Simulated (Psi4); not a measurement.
# SF2 (sulfur difluoride) at HSE06/def2-TZVP

What is the vertical ionisation energy of SF2 (sulfur difluoride) at HSE06/def2-TZVP? 

The calculation is run with Psi4 1.11.

**The experiment to reproduce.**

From NIST CCCBDB, for the gas: dipole moment 1.05 D.

How close the calculation comes is told below.

## Step 1: The structure to begin with

SF2: 3 atoms, total charge 0, spin state singlet. As SMILES, `FSF`. The shape is that of a PBE0-D4/def2-TZVP optimisation.

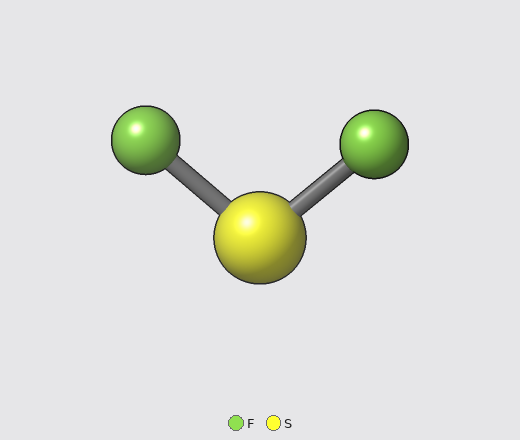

Viewed from a chosen angle; fluorine green, sulfur yellow.

## Step 2: A single-point energy at HSE06/def2-TZVP

input.json reads:

```json
{
 "schema_name": "qcschema_input",
 "schema_version": 1,
 "molecule": {
  "schema_name": "qcschema_molecule",
  "schema_version": 2,
  "symbols": ["F", "S", "F"],
  "geometry": [0.83174406, 2.10978473, 0.69050593, -1.13759623, 0.23910705, -0.59573616, 0.30583328, -2.34887288, -0.09476977],
  "molecular_charge": 0,
  "molecular_multiplicity": 1,
  "fix_symmetry": "c1",
  "fix_com": true,
  "fix_orientation": true
 },
 "driver": "energy",
 "model": {
  "method": "hse06",
  "basis": "def2-TZVP"
 },
 "keywords": {
  "puream": true,
  "e_convergence": 1e-09,
  "d_convergence": 1e-08,
  "scf_type": "pk",
  "dft_radial_points": 99,
  "dft_spherical_points": 590,
  "scf_properties": ["LOWDIN_CHARGES", "QUADRUPOLE", "DIPOLE"]
 }
}
```

Launch:

```
$ psi4 --qcschema input.json -n 1 --memory 2200MB
```

stdout:

```text
[...]
  Running in c1 symmetry.
[...]
  Nuclear repulsion =  113.601141045020313
[...]
  Multiplicity = 1
[...]
  Nalpha       = 17
  Nbeta        = 17
[...]
    Number of basis functions: 99
[...]
   @RKS iter   1:  -597.59238298136370   -1.39182e-01   4.48481e-03 ADIIS/DIIS
[...]
   @RKS iter  10:  -597.63695918213261   -1.19371e-11   6.91080e-09 DIIS
[...]
    Orbital Energies [Eh]
    ---------------------
    Doubly Occupied:
       1A    -89.149855     2A    -24.805878     3A    -24.805872
       4A     -8.108445     5A     -6.047815     6A     -6.043499
       7A     -6.029526     8A     -1.289353     9A     -1.248296
      10A     -0.747154    11A     -0.576426    12A     -0.532570
      13A     -0.517011    14A     -0.470123    15A     -0.454606
      16A     -0.434016    17A     -0.249042
[...]
  @RKS Final Energy:  -597.63695918213261
   => Energetics <=
    Nuclear Repulsion Energy =            113.6011410450203130
    One-Electron Energy =               -1054.0230059895604882
    Two-Electron Energy =                 378.3585051708490141
    DFT Exchange-Correlation Energy =     -35.5735994084414529
    Empirical Dispersion Energy =           0.0000000000000000
    VV10 Nonlocal Energy =                  0.0000000000000000
    Total Energy =                       -597.6369591821326139
[...]
 Multipole Moments:
 ------------------------------------------------------------------------------------
     Multipole            Electronic (a.u.)      Nuclear  (a.u.)        Total (a.u.)
 ------------------------------------------------------------------------------------
 L = 1.  Multiply by 2.5417464519 to convert [e a0] to [Debye]
 Dipole X            :          7.5943251           -7.9633436           -0.3690186
 Dipole Y            :         -1.5963666            1.6739194            0.0775528
 Dipole Z            :          3.9769036           -4.1701531           -0.1932495
 Magnitude           :                                                    0.4237151
 L = 2.  Multiply by 1.3450342976 to convert [e a0^2] to [Debye ang]
 Quadrupole XX       :        -43.6708077           27.7739925          -15.8968152
 Quadrupole XY       :         -5.2039578            4.9758203           -0.2281374
[...]
```

The result, in JSON:

```text
{
 "driver": "energy",
 "model": {
  "method": "hse06",
  "basis": "def2-TZVP"
 },
 "success": true,
 "return_result": -597.6369591821326,
 "properties": {
  "calcinfo_nbasis": 99,
  "calcinfo_nmo": 99,
  "calcinfo_nalpha": 17,
  "calcinfo_nbeta": 17,
  "calcinfo_natom": 3,
  "nuclear_repulsion_energy": 113.60114104502031,
  "return_energy": -597.6369591821326,
  "scf_one_electron_energy": -1054.0230059895605,
  "scf_two_electron_energy": 378.358505170849,
  "scf_xc_energy": -35.57359940844145,
  "scf_dipole_moment": [-0.36901855953969953, 0.07755280094241934, -0.19324954814878303],
  "scf_total_energy": -597.6369591821326,
  "scf_iterations": 10
 }
}
```

Wall time 30 s (1 thread of Intel Xeon at 2.50GHz (Skylake/Cascade Lake), shared host); peak memory 0.87 GiB.

## Step 3: The doublet cation: energy and gradient at UHSE06/def2-TZVP

input.in reads:

```
memory 2200 MB

molecule geom {
  1 2
  F
  S 1 R2
  F 2 R3 1 A3

  R2 = 1.590365
  R3 = 1.59036
  A3 = 98.62365
  units angstrom
  symmetry c1
}

set globals {
  basis                def2-TZVP
  reference            uks
  puream               true
  e_convergence        1e-09
  d_convergence        1e-08
  scf_type             pk
  dft_radial_points    99
  dft_spherical_points 590
  maxiter              100
}

E, wfn = gradient('hse06', return_wfn=True)
print_variables()
```

Launch:

```
$ psi4 -n 1 input.in input.out
```

input.out:

```text
[...]
  Running in c1 symmetry.
[...]
  Nuclear repulsion =  113.601138216877061
[...]
  Multiplicity = 2
[...]
  Nalpha       = 17
  Nbeta        = 16
[...]
    Number of basis functions: 99
[...]
   @UKS iter   1:  -597.19553442874474    2.57666e-01   4.52164e-03 DIIS/ADIIS
[...]
   @UKS iter  13:  -597.26543441196532   -5.68434e-13   1.79893e-09 DIIS
[...]
   @S^2 Observed:                7.559070367E-01
[...]
    Orbital Energies [Eh]
    ---------------------
    Alpha Occupied:
       1A    -89.562400     2A    -25.135673     3A    -25.135666
       4A     -8.510212     5A     -6.446217     6A     -6.445468
       7A     -6.440778     8A     -1.609679     9A     -1.563863
      10A     -1.094738    11A     -0.888956    12A     -0.848621
      13A     -0.847804    14A     -0.786418    15A     -0.756956
      16A     -0.756711    17A     -0.623893
    Alpha Virtual:
      18A     -0.398804    19A     -0.364077    20A     -0.042893
      21A     -0.021401    22A     -0.011503    23A      0.003463
      24A      0.007935    25A      0.016941    26A      0.062897
[...]
  @UKS Final Energy:  -597.26543441196532
   => Energetics <=
    Nuclear Repulsion Energy =            113.6011382168770609
    One-Electron Energy =               -1042.4462421097343849
    Two-Electron Energy =                 366.8298930611160813
    DFT Exchange-Correlation Energy =     -35.2502235802240449
    Empirical Dispersion Energy =           0.0000000000000000
    VV10 Nonlocal Energy =                  0.0000000000000000
    Total Energy =                       -597.2654344119653160
[...]
 Multipole Moments:
 ------------------------------------------------------------------------------------
     Multipole            Electronic (a.u.)      Nuclear  (a.u.)        Total (a.u.)
 ------------------------------------------------------------------------------------
 L = 1.  Multiply by 2.5417464519 to convert [e a0] to [Debye]
 Dipole X            :         -0.0836937           -0.6890614           -0.7727551
 Dipole Y            :         -0.0719664           -0.5924411           -0.6644075
 Dipole Z            :         -0.0000000            0.0000000           -0.0000000
 Magnitude           :                                                    1.0191113
[...]
  -Total Gradient:
     Atom            X                  Y                   Z
    ------   -----------------  -----------------  -----------------
       1        0.004005342994     0.059005531598     0.000000000000
       2       -0.062868647719    -0.054055385973    -0.000000000000
       3        0.058936665765    -0.004887063706    -0.000000000000
[...]
```

Wall time 77 s (1 thread of Intel Xeon at 2.50GHz (Skylake/Cascade Lake), shared host); peak memory 0.87 GiB.

## Step 4: Results

At HSE06/def2-TZVP:

```
                                          quantity          value
                         singlet SF2: total energy  -597.63696 Eh
                        singlet SF2: dipole moment         1.08 D
                          singlet SF2: HOMO energy       -6.78 eV
                          singlet SF2: LUMO energy       -2.06 eV
                        singlet SF2: HOMO–LUMO gap        4.72 eV
                      doublet cation: total energy  -597.26543 Eh
doublet cation: HOMO energy (highest over α and β)      -16.98 eV
 doublet cation: LUMO energy (lowest over α and β)      -13.39 eV
                              doublet cation: ⟨S²⟩          0.756
          doublet cation: largest force on an atom     4.264 eV/Å
vertical ionisation energy (to the doublet cation)      10.110 eV
```

In words: The vertical ionisation energy comes to 10.11 eV (233 kcal/mol). The negative HOMO energy of the first species, 6.78 eV, lies 3.33 eV below that difference. At HSE06/def2-TZVP: The measured dipole moment is 1.05 D (NIST CCCBDB); the computed value is 0.03 D (2.6 %) too high.
